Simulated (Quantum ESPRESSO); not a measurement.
# X-ray absorption near the P K edge of MoP: what the core hole does

MoP in the hexagonal space group P6̄m2; a = 3.223 Å and c = 3.191 Å. The absorbing P atom has six Mo at 2.45 Å as nearest neighbours. Quantum ESPRESSO's XSpectra gave the spectrum, with PBE and dipole transitions into the empty bands. The lines are broadened by a Lorentzian of 0.4 eV half width that widens to 1.75 eV at 25 eV.

Both curves are for the same site and scaled to the same mean over the first 20 eV, so a change of the whole doesn't show. Each counts energy from its own Fermi level.

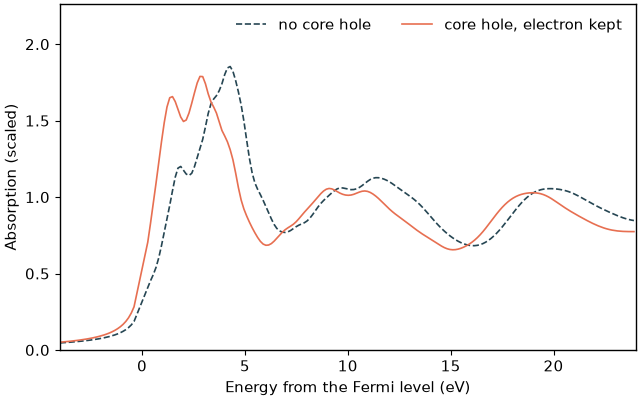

Point by point the curves differ by up to 39 % of the greatest height. With holes 5.6 Å apart the shape may not be converged with the size of the cell.

Unless a measurement is named, the values are calculated.

Wall times of the underlying runs (PBE, MoP, cutoff 49 Ry), all on 4 MPI ranks of Intel Xeon Platinum 8488C (Sapphire Rapids), shared host:

| program | run | atoms | k-mesh | core hole | wall time |
| --- | --- | --- | --- | --- | --- |
| Quantum ESPRESSO's pw.x | SCF | 2 | 10×10×8 | – | 5.7 s |
| Quantum ESPRESSO's xspectra.x | absorption spectrum | 2 | 11×11×9 | – | 56 s |
| Quantum ESPRESSO's pw.x | SCF | 12 | 5×5×4 | XCH | 46 s |
| Quantum ESPRESSO's xspectra.x | absorption spectrum | 12 | 6×6×5 | XCH | 4.8 min |

Each time is that of one step. Some steps read the files of earlier runs, which need not all be listed here.

[This study's Quantum ESPRESSO runs used version 7.5.]
